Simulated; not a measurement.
# SiAs+ (singlet): one geometry, many settings at distance Si1–As2 = 2.340 Å

What do other methods and options give for SiAs+ (singlet) at this geometry, and how long do they take?

The runs use an electronic-structure code, Gaussian basis; the settings change from run to run.

26 further runs of the same task are left out: 3 for a known fault of the program, 19 that didn't finish, 4 set aside as unsound or not needed.

## (1) What is computed

The geometry derives from a PBE0/def2-TZVP stationary point (not a proven minimum). One bond is set to the value named and the two fragments are kept rigid. No spin-orbit coupling is included. The filled d shell of As may be among the frozen orbitals whatever the setting's name suggests; the logs give the count.

2 atoms, charge 1, spin multiplicity 1.

Atoms are counted from 1 here; the program's logs count them from 0.

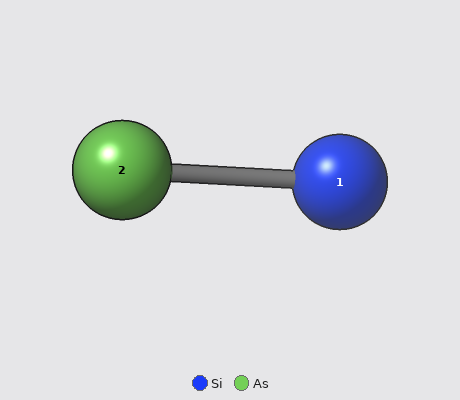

The geometry (silicon blue, arsenic green); atoms are numbered from 1 in the order of the file.

## (2) HF/cc-pVDZ

The input, in.yaml:

```yaml
crystal:
  periodic: [false, false, false]
  atoms:
    - {symbol: Si, position_ang: [0.000000, 0.000000, 0.000000]}
    - {symbol: As, position_ang: [0.000000, 0.000000, 2.339600]}
basis:
  gaussian: {orbitals: cc-pVDZ, point_charges: [{charge: -0.50, position_ang: [4.292, 0.524, 0.087]}]}
total_charge: 1
magnetization: {spin_polarized: true, initial_magnetization: 0}
hamiltonian: {xc: hf}
output: {forces: true, orbitals: {seedname: orbitals}}
```

Command:

```
> dft run in.yaml --threads 1 --pin off --events-out ev --progress --plain --max-ram 2393MiB
```

Log, shortened:

```text
Functional definition: HF
  name "HF"
  cite "Fock, Z. Phys. 61, 126 (1930) doi:10.1007/BF01340294"
  parent pbe
[...]
514 factors; integrals over basis functions are off by at most 1.1e-3 eV
[...]
mean field -68649.66579625 eV, -2522.8286855974 hartree, gradient 2.4e-9 eV, S^2 1.059811; 8 other end points of the search recorded, 0 dependent functions left out
[...]
reference -68649.66579625 eV, -2522.8286855974 hartree; 23, 23 occupied and 22, 22 virtual orbitals, 514 factors
Total energy: -68649.66579625 eV, -2522.8286855974 hartree
Atom 0 at     0.000000     0.000000     0.000000 Å, force     0.291114     0.035541     0.177325 eV/Å
Atom 1 at     0.000000     0.000000     2.339600 Å, force     0.093160     0.011374    -0.220318 eV/Å
Dipole moment:     0.125308     0.015299    -0.875555 e Å
```

Run time: 6 s. Hardware: 1 thread of Arm Neoverse V2, shared host.

From the report: ⟨S²⟩ of the determinant 1.060 (pure singlet: 0.00). The determinant is far from a pure spin state, so its energy mixes those of several spin states (harmless only where they are near-degenerate, as at dissociation).

## (3) HF/cc-pVDZ

in.yaml: that of step 2 with these lines changed.

```diff
@@ -6,3 +6,3 @@
 basis:
-  gaussian: {orbitals: cc-pVDZ, point_charges: [{charge: -0.50, position_ang: [4.292, 0.524, 0.087]}]}
+  gaussian: {orbitals: cc-pVDZ}
 total_charge: 1
```

Same command.

Log, shortened:

```text
Functional definition: HF
  name "HF"
  cite "Fock, Z. Phys. 61, 126 (1930) doi:10.1007/BF01340294"
  parent pbe
[...]
514 factors; integrals over basis functions are off by at most 1.1e-3 eV
[...]
mean field -68648.00878992 eV, -2522.7677917381 hartree, gradient 4.5e-10 eV, S^2 1.034968; 13 other end points of the search recorded, 0 dependent functions left out
[...]
reference -68648.00878992 eV, -2522.7677917381 hartree; 23, 23 occupied and 22, 22 virtual orbitals, 514 factors
Total energy: -68648.00878992 eV, -2522.7677917381 hartree
Atom 0 at     0.000000     0.000000     0.000000 Å, force     0.000000     0.000000     0.194415 eV/Å
Atom 1 at     0.000000     0.000000     2.339600 Å, force    -0.000000     0.000000    -0.194415 eV/Å
Dipole moment:     0.015019     0.000000    -0.812272 e Å
```

Wall time 6 s (1 thread of Arm Neoverse V2, shared host).

From the report: ⟨S²⟩ of the determinant 1.035 (pure singlet: 0.00). The determinant is far from a pure spin state, so its energy mixes those of several spin states (harmless only where they are near-degenerate, as at dissociation).

## (4) MP2 on UHF/cc-pVDZ

in.yaml: that of step 3 with these lines changed.

```diff
@@ -9,3 +9,3 @@
 magnetization: {spin_polarized: true, initial_magnetization: 0}
-hamiltonian: {xc: hf}
-output: {forces: true, orbitals: {seedname: orbitals}}
+correlation: {method: mp2, electrons: valence}
+output: {forces: true}
```

Same command.

Log, shortened:

```text
Functional definition: HF
  name "HF"
  cite "Fock, Z. Phys. 61, 126 (1930) doi:10.1007/BF01340294"
  parent pbe
[...]
514 factors; integrals over basis functions are off by at most 1.1e-3 eV
[...]
mean field -68648.00878992 eV, -2522.7677917381 hartree, gradient 2.3e-10 eV, S^2 1.034968; 23 other end points of the search recorded, 0 dependent functions left out
14 core orbitals not correlated: weight in the atoms' cores, before any rotation towards them, 1.000 or more for the frozen orbitals, at most 0.000 for the correlated occupied ones
reference -68648.00878992 eV, -2522.7677917381 hartree; 9, 9 occupied and 22, 22 virtual orbitals, 514 factors
second order -3.71263801 eV of doubles, -0.00000000 eV of singles
[...]
Total energy: -68651.72142793 eV, -2522.9042286684 hartree
Atom 0 at     0.000000     0.000000     0.000000 Å, force     0.000000    -0.000000     0.180332 eV/Å
Atom 1 at     0.000000     0.000000     2.339600 Å, force    -0.000000     0.000000    -0.180332 eV/Å
Dipole moment:     0.249127    -0.000000    -0.580160 e Å
```

Wall time 8.5 s (1 thread of Arm Neoverse V2, shared host).

From the report: ⟨S²⟩ of the determinant 1.035 (pure singlet: 0.00). The determinant is far from a pure spin state, so its energy mixes those of several spin states (harmless only where they are near-degenerate, as at dissociation).

## (5) MP2 on RHF/STO-3G

The input, in.yaml:

```yaml
crystal:
  periodic: [false, false, false]
  atoms:
    - {symbol: Si, position_ang: [0.000000, 0.000000, 0.000000]}
    - {symbol: As, position_ang: [0.000000, 0.000000, 2.339600]}
basis:
  gaussian: {orbitals: STO-3G}
total_charge: 1
magnetization: {spin_polarized: false}
correlation: {method: mp2, electrons: all}
output: {forces: true}
```

The command is unchanged.

Log, shortened:

```text
Functional definition: HF
  name "HF"
  cite "Fock, Z. Phys. 61, 126 (1930) doi:10.1007/BF01340294"
  parent pbe
[...]
264 factors; integrals over basis functions are off by at most 9.4e-6 eV
[...]
mean field -67881.10076743 eV, -2494.5844417403 hartree, gradient 1.5e-6 eV, S^2 0.000000; 5 other end points of the search recorded, 0 dependent functions left out; unrestricted orbitals would lower it
[...]
unrestricted determinant -67882.24176731 eV, -2494.6263727125 hartree, S^2 1.0000
reference -67881.10076743 eV, -2494.5844417403 hartree; 23, 23 occupied and 4, 4 virtual orbitals, 264 factors
second order -1.76690175 eV of doubles, -0.00000000 eV of singles
[...]
Total energy: -67882.86766918 eV, -2494.6493741820 hartree
Atom 0 at     0.000000     0.000000     0.000000 Å, force    -0.000000     0.000000     0.977211 eV/Å
Atom 1 at     0.000000     0.000000     2.339600 Å, force     0.000000    -0.000000    -0.977211 eV/Å
Dipole moment:     0.000000     0.000000    -0.701866 e Å
```

Run time: 0.48 s. Hardware: 1 thread of Arm Neoverse V2, shared host.

## (6) BCCD(T) on RHF/cc-pVTZ-DK

The input, in.yaml:

```yaml
crystal:
  periodic: [false, false, false]
  atoms:
    - {symbol: Si, position_ang: [0.000000, 0.000000, 0.000000]}
    - {symbol: As, position_ang: [0.000000, 0.000000, 2.339600]}
basis:
  gaussian: {orbitals: cc-pVTZ-DK}
total_charge: 1
magnetization: {spin_polarized: false}
correlation: {method: bccd_t, electrons: outside_noble_gas}
```

Launched as before.

Log, shortened:

```text
Functional definition: HF
  name "HF"
  cite "Fock, Z. Phys. 61, 126 (1930) doi:10.1007/BF01340294"
  parent pbe
[...]
497 factors; integrals over basis functions are off by at most 9.3e-4 eV
[...]
mean field -69340.20371084 eV, -2548.2054858952 hartree, gradient 2.7e-6 eV, S^2 0.000000; 7 other end points of the search recorded, 0 dependent functions left out; unrestricted orbitals would lower it
[...]
determinant -69340.20371084 eV, -2548.2054858952 hartree, with singles and doubles -69345.84360971 eV, -2548.4127483560 hartree
determinant -69337.96202082 eV, -2548.1231053065 hartree, with singles and doubles -69344.66260102 eV, -2548.3693470870 hartree
unrestricted determinant -69341.31737610 eV, -2548.2464123386 hartree, S^2 1.0566
19 core orbitals not correlated: weight in the atoms' cores, before any rotation towards them, 1.000 or more for the frozen orbitals, at most 0.000 for the correlated occupied ones
reference -69340.20371084 eV, -2548.2054858952 hartree; 4, 4 occupied and 54, 54 virtual orbitals, 497 factors
second order -4.60571005 eV of doubles, -0.00000000 eV of singles
cycle   1  -5.53903577 eV  change   -1.8e-1 eV  update   2.8e-2
[...]
cycle  12  -5.54973684 eV  change    1.1e-6 eV  update   7.9e-6
perturbative correction -0.33322365 eV, -0.0122457433 hartree
Total energy: -69346.08667133 eV, -2548.4216807057 hartree
Relativity: scalar
```

It took 4.5 s on 1 thread of Arm Neoverse V2, shared host.

From the report: correlation -5.8830 eV; largest double amplitude 0.13.

## (7) HF/cc-pVDZ

The input, in.yaml:

```yaml
crystal:
  periodic: [false, false, false]
  atoms:
    - {symbol: Si, position_ang: [0.000000, 0.000000, 0.000000]}
    - {symbol: As, position_ang: [0.000000, 0.000000, 2.339600]}
basis:
  gaussian: {orbitals: cc-pVDZ}
total_charge: 1
magnetization: {spin_polarized: true, initial_magnetization: 0}
hamiltonian: {xc: hf}
accuracy: high
scf: {lower_state_search: light}
output: {orbitals: {seedname: orbitals}}
```

Launched as before.

Log, shortened:

```text
Functional definition: HF
  name "HF"
  cite "Fock, Z. Phys. 61, 126 (1930) doi:10.1007/BF01340294"
  parent pbe
[...]
835 factors; integrals over basis functions are off by at most 4.5e-9 eV
[...]
mean field -68648.00883859 eV, -2522.7677935267 hartree, gradient 2.0e-8 eV, S^2 1.034973; 12 other end points of the search recorded, 0 dependent functions left out
reference -68648.00883859 eV, -2522.7677935267 hartree; 23, 23 occupied and 22, 22 virtual orbitals, 835 factors
Total energy: -68648.00883859 eV, -2522.7677935267 hartree
```

Wall time 7 s (1 thread of Arm Neoverse V2, shared host).

From the report: ⟨S²⟩ of the determinant 1.035 (pure singlet: 0.00). The determinant is far from a pure spin state, so its energy mixes those of several spin states (harmless only where they are near-degenerate, as at dissociation).

## (8) MRCISD+Q(relaxed)(2,8)/cc-pVDZ

The input, in.yaml:

```yaml
crystal:
  periodic: [false, false, false]
  atoms:
    - {symbol: Si, position_ang: [0.000000, 0.000000, 0.000000]}
    - {symbol: As, position_ang: [0.000000, 0.000000, 2.339600]}
basis:
  gaussian: {orbitals: cc-pVDZ}
total_charge: 1
correlation: {method: fic_mrcisd_q_relaxed, electrons: outside_noble_gas, active_space: {window: {electrons: 2, orbitals: 8}, states: [{multiplicity: 1, weights: [1, 1]}, {multiplicity: 3, weights: [1]}]}}
scf: {lower_state_search: light}
```

Same command.

Log, shortened:

```text
Functional definition: HF
  name "HF"
  cite "Fock, Z. Phys. 61, 126 (1930) doi:10.1007/BF01340294"
  parent pbe
[...]
852 factors; integrals over basis functions are off by at most 1.2e-7 eV
[...]
mean field -68646.93411466 eV, -2522.7282981506 hartree, gradient 3.0e-6 eV, S^2 0.000000; 7 other end points of the search recorded, 0 dependent functions left out; unrestricted orbitals would lower it
reference -68646.93411466 eV, -2522.7282981506 hartree; 23, 23 occupied and 22, 22 virtual orbitals, 852 factors
state -68647.76761492 eV, -2522.7589287202 hartree
state -68647.74929845 eV, -2522.7582556025 hartree
contracted CI cycle   1: correlation 0.00000000 eV, 0.0000000000 hartree, residual 1.23e1 eV
contracted CI cycle   2: correlation -3.63891553 eV, -0.1337276793 hartree, residual 2.74e0 eV
contracted CI cycle   3: correlation -3.85080741 eV, -0.1415145622 hartree, residual 1.04e0 eV
[...]
contracted CI cycle   3: correlation -3.83486335 eV, -0.1409286289 hartree, residual 1.01e0 eV
contracted CI cycle   4: correlation -3.86377945 eV, -0.1419912759 hartree, residual 4.28e-1 eV
contracted CI cycle   5: correlation -3.86922285 eV, -0.1421913173 hartree, residual 1.66e-1 eV
contracted CI cycle   6: correlation -3.87005931 eV, -0.1422220565 hartree, residual 7.77e-2 eV
contracted CI cycle   7: correlation -3.87025806 eV, -0.1422293603 hartree, residual 3.45e-2 eV
contracted CI cycle   8: correlation -3.87029995 eV, -0.1422308998 hartree, residual 1.47e-2 eV
contracted CI cycle   9: correlation -3.87030680 eV, -0.1422311516 hartree, residual 5.27e-3 eV
contracted CI cycle  10: correlation -3.87030763 eV, -0.1422311819 hartree, residual 1.84e-3 eV
contracted CI cycle  11: correlation -3.87030773 eV, -0.1422311856 hartree, residual 6.19e-4 eV
state -68648.49327503 eV, -2522.7855962375 hartree; corrected -68652.82391578 eV, -2522.9447443494 hartree
Total energy: -68652.35401375 eV, -2522.9274757684 hartree
```

Wall time 11 s (1 thread of Arm Neoverse V2, shared host).

From the report: 34 determinants; active occupations (of the averaged states) 1.00, 0.95, 0.03, 0.02, 0.00, 0.00, 0.00, 0.00.

## (9) CASSCF(4,8)/cc-pVDZ

The input, in.yaml:

```yaml
crystal:
  periodic: [false, false, false]
  atoms:
    - {symbol: Si, position_ang: [0.000000, 0.000000, 0.000000]}
    - {symbol: As, position_ang: [0.000000, 0.000000, 2.339600]}
basis:
  gaussian: {orbitals: cc-pVDZ}
total_charge: 1
correlation: {active_space: {window: {electrons: 4, orbitals: 8}, states: [{multiplicity: 1, weights: [1, 1, 1]}, {multiplicity: 3, weights: [1]}]}}
```

Launched as before.

Log, shortened:

```text
Functional definition: HF
  name "HF"
  cite "Fock, Z. Phys. 61, 126 (1930) doi:10.1007/BF01340294"
  parent pbe
[...]
852 factors; integrals over basis functions are off by at most 1.2e-7 eV
[...]
mean field -68646.93411466 eV, -2522.7282981506 hartree, gradient 6.1e-6 eV, S^2 0.000000; 7 other end points of the search recorded, 0 dependent functions left out
reference -68646.93411466 eV, -2522.7282981506 hartree; 23, 23 occupied and 22, 22 virtual orbitals, 852 factors
state -68648.75686832 eV, -2522.7952831121 hartree
state -68648.75686832 eV, -2522.7952831121 hartree
state -68648.16507268 eV, -2522.7735350234 hartree
state -68649.55825119 eV, -2522.8247333894 hartree
the orbitals are reached from those of the next higher spin: the first search ends at -68648.59104530 eV, -2522.7891892286 hartree
Total energy: -68648.80926513 eV, -2522.7972086592 hartree
```

It took 15 s on 1 thread of Arm Neoverse V2, shared host.

From the report: 784 determinants; active occupations (of the averaged states) 1.93, 0.99, 0.99, 0.03, 0.03, 0.02, 0.01, 0.01.

## (10) BCCD on UHF/cc-pVDZ

The input, in.yaml:

```yaml
crystal:
  periodic: [false, false, false]
  atoms:
    - {symbol: Si, position_ang: [0.000000, 0.000000, 0.000000]}
    - {symbol: As, position_ang: [0.000000, 0.000000, 2.339600]}
basis:
  gaussian: {orbitals: cc-pVDZ}
total_charge: 1
magnetization: {spin_polarized: true, initial_magnetization: 0}
correlation: {method: bccd, electrons: outside_noble_gas}
accuracy: high
scf: {omitted_lower_state_checks: [cluster_reference]}
```

Same command.

Log, shortened:

```text
Functional definition: HF
  name "HF"
  cite "Fock, Z. Phys. 61, 126 (1930) doi:10.1007/BF01340294"
  parent pbe
[...]
835 factors; integrals over basis functions are off by at most 4.5e-9 eV
[...]
mean field -68648.00883859 eV, -2522.7677935267 hartree, gradient 2.0e-8 eV, S^2 1.034973; 26 other end points of the search recorded, 0 dependent functions left out
19 core orbitals not correlated: weight in the atoms' cores, before any rotation towards them, 1.000 or more for the frozen orbitals, at most 0.000 for the correlated occupied ones
reference -68648.00883859 eV, -2522.7677935267 hartree; 4, 4 occupied and 22, 22 virtual orbitals, 835 factors
second order -3.27317138 eV of doubles, -0.00000000 eV of singles
cycle   1  -3.89835703 eV  change   -6.3e-1 eV  update   9.3e-2
[...]
cycle  42  -4.25296988 eV  change  -4.2e-10 eV  update  8.0e-10
WARN: the results are in doubt because among natural orbitals full CI differs from the method by +0.607 eV
Total energy: -68652.26180847 eV, -2522.9240872871 hartree
In doubt: among natural orbitals full CI differs from the method by +0.607 eV
Checks for a lower state left out: cluster_reference
```

Wall time 11 s (1 thread of Arm Neoverse V2, shared host).

From the report: ⟨S²⟩ of the determinant 1.035 (pure singlet: 0.00); correlation -4.2530 eV; largest double amplitude 0.15. The determinant is far from a pure spin state, so its energy mixes those of several spin states (harmless only where they are near-degenerate, as at dissociation). The program marks this result as in doubt; its last lines say why.

## (11) The runs in one table

 † marks a result that the program doubts.

```csv
level,correlated,functions,energy (eV),time
HF/cc-pVDZ (beside a point charge),,45,-68649.6658,6 s
HF/cc-pVDZ,,45,-68648.0088,6 s
MP2 on UHF/cc-pVDZ,valence,45,-68651.7214,8.5 s
MP2 on RHF/STO-3G,all,27,-67882.8677,0.48 s
BCCD(T) on RHF/cc-pVTZ-DK,outside noble gas,77,-69346.0867,4.5 s
HF/cc-pVDZ,,45,-68648.0088,7 s
"MRCISD+Q(relaxed)(2,8)/cc-pVDZ (mean of several states)",outside noble gas,45,-68652.3540,11 s
"CASSCF(4,8)/cc-pVDZ (mean of several states)",,45,-68648.8093,15 s
BCCD on UHF/cc-pVDZ †,outside noble gas,45,-68652.2618,11 s
```

## (12) Summary of results

```
quantity                                               value
    runs                                                   9
quickest                           MP2 on RHF/STO-3G, 0.48 s
 slowest  CASSCF(4,8)/cc-pVDZ (mean of several states), 15 s
```

In words: Total energies in different bases, with other cores or another treatment of relativity can't be set against each other. CASSCF(4,8)/cc-pVDZ (mean of several states) took 30 times as long as MP2 on RHF/STO-3G; the jobs differ in more than the method.
